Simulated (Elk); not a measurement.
## Magnetic state of MnGe from several starts

Does MnGe prefer parallel or opposed moments, or none?

Program: Elk 11.2.3 (patched build). Level of theory: PBE; all-electron APW+lo, Dirac cores, scalar-relativistic bands. Results are calculated unless marked as measured.

Experimental background.

For MnGe, B20 cubic (same polycrystalline sample, earlier work, 10 K), “Magnetic ground state and spin fluctuations in MnGe chiral magnet as studied by Muon Spin Rotation” (2016, arxiv:1602.01756) quotes earlier work: moment (ordered moment per Mn in the helical state) 1.83 μB [Ordered moment of the long-period helix at 10 K, from earlier neutron data; the …].

This is a report of a sequence of runs, with most program output left out.

## Step 1: Set-up

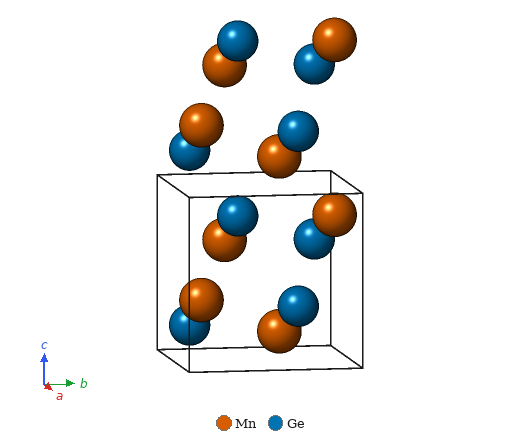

Start, viewed slightly off an axis; manganese orange, germanium blue. 1×1×2 cells are drawn.

As a file:

```cif
data_structure
_symmetry_space_group_name_H-M 'P2_13'
_symmetry_Int_Tables_number 198
_cell_length_a 4.7250
_cell_length_b 4.7250
_cell_length_c 4.7250
_cell_angle_alpha 90.000
_cell_angle_beta 90.000
_cell_angle_gamma 90.000
_cell_volume 105.49
loop_
_atom_site_label
_atom_site_type_symbol
_atom_site_symmetry_multiplicity
_atom_site_Wyckoff_symbol
_atom_site_fract_x
_atom_site_fract_y
_atom_site_fract_z
_atom_site_occupancy
Mn1 Mn 4 a 0.63711 0.13711 0.36289 1
Ge1 Ge 4 a 0.34236 0.84236 0.65764 1
```

The cell comes from a database of computed structures and need not be the stable phase.

## Step 2: Start 1: ferro ++++

The parallel start comes first: it fits the smallest cell, keeps the most symmetry and shows whether parallel moments form.

The last three numbers of an atom's line are a seed field in its sphere. It points against the wanted moment and shrinks by the factor reducebf each loop.

The input, elk.in:

```
tasks
  0

xctype
  20

rgkmax
  7.0

nempty
  8

swidth
  0.001837

reducebf
  0.5

epsengy
  1e-05

maxscl
  100

lmaxi
  3

spinpol
  .true.

sppath
  './'

avec
  8.92896172142 0.00000000000 0.00000000000
  0.00000000000 8.92896172142 0.00000000000
  0.00000000000 0.00000000000 8.92896172142

atoms
  2
  'Mn.in'
  4
  0.6371118200 0.1371118200 0.3628881800   0.000000 0.000000 -0.175000
  0.1371118200 0.3628881800 0.6371118200   0.000000 0.000000 -0.175000
  0.3628881800 0.6371118200 0.1371118200   0.000000 0.000000 -0.175000
  0.8628881800 0.8628881800 0.8628881800   0.000000 0.000000 -0.175000
  'Ge.in'
  4
  0.3423633700 0.8423633700 0.6576366300   0.000000 0.000000 0.000000
  0.8423633700 0.6576366300 0.3423633700   0.000000 0.000000 0.000000
  0.6576366300 0.3423633700 0.8423633700   0.000000 0.000000 0.000000
  0.1576366300 0.1576366300 0.1576366300   0.000000 0.000000 0.000000

ngridk
  8 8 8
```

The run is started by

```console
$ OMP_NUM_THREADS=16 elk
```

The job ended after 6.4 min (16 threads of Arm Neoverse V1, shared host; peak memory 2.3 GiB; 1.5 h of CPU time).

Spin moment in the muffin-tin sphere by atom:

| atom | spin moment in the muffin-tin sphere (μB) |
| --- | --- |
| Mn1 | 2.07 |
| Mn2 | 2.07 |
| Mn3 | 2.07 |
| Mn4 | 2.07 |
| Ge5 | -0.11 |
| Ge6 | -0.11 |
| Ge7 | -0.11 |
| Ge8 | -0.11 |

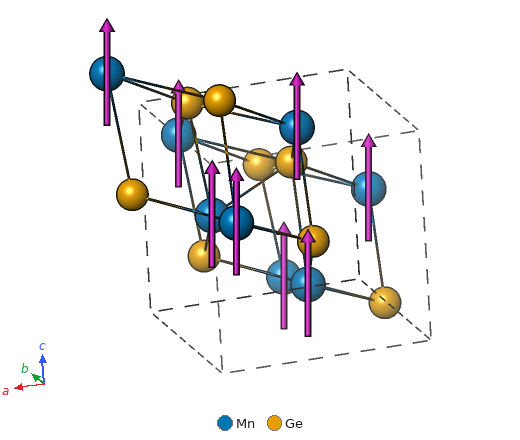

Spin moment in the muffin-tin sphere as arrows, the longest 2.07 μB. Up and down stand for the sign. Arrows give size and sign along the axis of quantisation, drawn up and down the page. 1×2×1 cells are drawn.

This step gave:

| Quantity | Value |
| --- | --- |
| density of states at the Fermi level | 4.094 states/eV/cell |
| moment between the spheres | -0.03941 μB |
| magnetization | 7.769 μB |
| final state | ferromagnetic |

After 21 cycles the largest moment stands at 2.07 μB.

## Step 3: Order 2, typed as antiferro ++--

Another pattern of signs weighs the neighbour shells otherwise.

Edit elk.in of step 2 so:

```diff
@@ -44,4 +44,4 @@
   0.1371118200 0.3628881800 0.6371118200   0.000000 0.000000 -0.175000
-  0.3628881800 0.6371118200 0.1371118200   0.000000 0.000000 -0.175000
-  0.8628881800 0.8628881800 0.8628881800   0.000000 0.000000 -0.175000
+  0.3628881800 0.6371118200 0.1371118200   0.000000 0.000000 0.175000
+  0.8628881800 0.8628881800 0.8628881800   0.000000 0.000000 0.175000
   'Ge.in'
```

The run is started by

```console
$ OMP_NUM_THREADS=16 elk
```

Wall time 17 min (16 threads); peak memory 2.5 GiB.

Spin moment in the muffin-tin sphere by atom:

```csv
atom,spin moment in the muffin-tin sphere (μB)
Mn1,1.68
Mn2,1.68
Mn3,-1.68
Mn4,-1.68
Ge5,0.00
Ge6,0.00
Ge7,0.00
Ge8,0.00
```

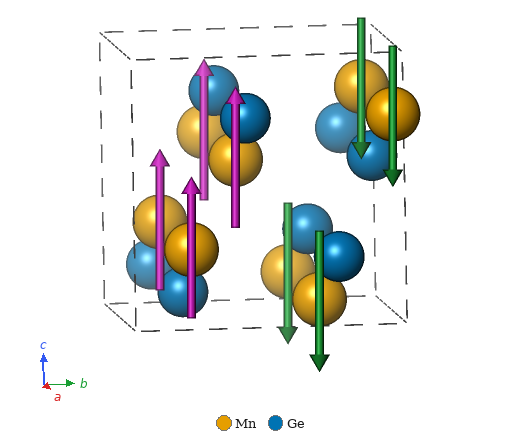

Spin moment in the muffin-tin sphere as arrows, the longest 1.68 μB. Up and down stand for the sign. Arrows give size and sign along the axis of quantisation, drawn up and down the page. The two directions have two colours. 2×1×1 cells are drawn.

This step gave:

- density of states at the Fermi level: 7.952 states/eV/cell
- moment between the spheres: 0 μB
- magnetization: 0 μB
- final state: antiferromagnetic

It lies 88.1 meV a seeded atom over the first start, and its largest moment is 1.68 μB against 2.07 μB.

## Step 4: Order 3, typed as no spin polarisation

This run holds no moments, which gives a state to set the others against.

Edit elk.in of step 3 so:

```diff
@@ -15,5 +15,2 @@
 
-reducebf
-  0.5
-
 epsengy
@@ -26,5 +23,2 @@
   3
-
-spinpol
-  .true.
 
@@ -42,6 +36,6 @@
   4
-  0.6371118200 0.1371118200 0.3628881800   0.000000 0.000000 -0.175000
-  0.1371118200 0.3628881800 0.6371118200   0.000000 0.000000 -0.175000
-  0.3628881800 0.6371118200 0.1371118200   0.000000 0.000000 0.175000
-  0.8628881800 0.8628881800 0.8628881800   0.000000 0.000000 0.175000
+  0.6371118200 0.1371118200 0.3628881800   0.000000 0.000000 0.000000
+  0.1371118200 0.3628881800 0.6371118200   0.000000 0.000000 0.000000
+  0.3628881800 0.6371118200 0.1371118200   0.000000 0.000000 0.000000
+  0.8628881800 0.8628881800 0.8628881800   0.000000 0.000000 0.000000
   'Ge.in'
```

The run is started by

```console
$ OMP_NUM_THREADS=16 elk
```

Elapsed: 42 s, on 16 threads; peak memory 0.69 GiB; 10 min of CPU time.

Read from the output:

| Quantity | Value |
| --- | --- |
| density of states at the Fermi level | 12.16 states/eV/cell |
| final state | non-magnetic (no spin polarisation) |

It lies 152 meV a seeded atom over the first start.

## Step 5: Energies of the orders

These are free energies at a smearing of 0.05 eV, so its entropy term is in the differences. They are divided by the number of seeded atoms, so that cells of unlike size compare.

Orders:

```csv
start,final state,typed order kept,energy over the lowest (meV a seeded atom),largest sphere moment (μB),net moment (μB a primitive cell),DOS at the Fermi level (states/eV a primitive cell),mesh matched,CPU time (s)
ferro ++++,ferromagnetic,yes,0,2.065,7.769,4.094,yes,5410
antiferro ++--,antiferromagnetic,yes,88.1,1.683,0,7.952,yes,15353
no spin polarisation,non-magnetic,-,152.3,0,0,12.16,yes,601.5
```

## Step 6: Summary of results

| Quantity | Value |
| --- | --- |
| lowest state found | ferromagnetic (typed ferro ++++) |
| largest site moment | 2.07 μB |
| next state | antiferromagnetic, 88.1 meV a seeded atom higher |
| energy gained by spin polarisation | 152 meV a seeded atom |

What this shows: The lowest state found is ferromagnetic, reached from the start ferro ++++, with moments up to 2.07 μB. The next state costs 88 meV a seeded atom. This is the lowest of 3 finished starts, no proof of the ground state. Computed site moments are spin alone, inside the muffin-tin sphere; measured ones also hold the orbital part and what lies outside the sphere, and fluctuations can lower them.

Calculation against experiment:

| quantity | measured | PBE |
| --- | --- | --- |
| moment (Mn) (μB) | 1.83 | 2.07 (+12.9 %) |

Measured values from arxiv:1602.01756 (2016).

Verdict: The moment is off by +12.9 %. No cell relaxation is part of this session.

[Logs and program files are shortened in this print: banners, set-up blocks, solver, clock and traceback lines can be left out without a mark of their own.]

[Logs are printed without paths, hosts, clocks, repeated set-up lines and the standing remarks that a program may print on its own settings, such as how far it seeks lower states.]

[Hosts, paths, dates, database ids (printed as entryN), source tags and the programs' standing remarks are cut or masked in the printed files.]

[Where a cell is said to come from a database of computed structures, the database is the Materials Project.]
